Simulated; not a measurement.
# Thermal expansion of ZnCu

ZnCu, cubic, space group Pm3̄m (No. 221), with a = 2.908 Å. Computed with PBEsol phonons from the program in the quasi-harmonic approximation.

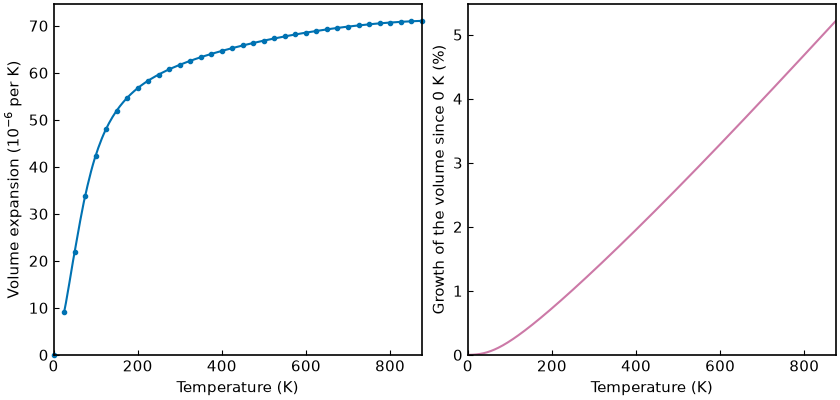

At 300 K the volume grows by 61.7 × 10⁻⁶ per kelvin, which is 20.6 × 10⁻⁶ for a length. From 0 to 875 K the volume grows by 5.22 % in all. The quasi-harmonic approximation behind this lets the phonons depend on the volume and on nothing else, which fails near melting.

Cost of the run (DFPT phonons, PBEsol, ZnCu, 2 atoms, k-mesh 16×16×16, cutoff 420 eV, q-mesh 4×4×4): 14 min of wall time on 4 threads of Arm Neoverse N1, shared host.
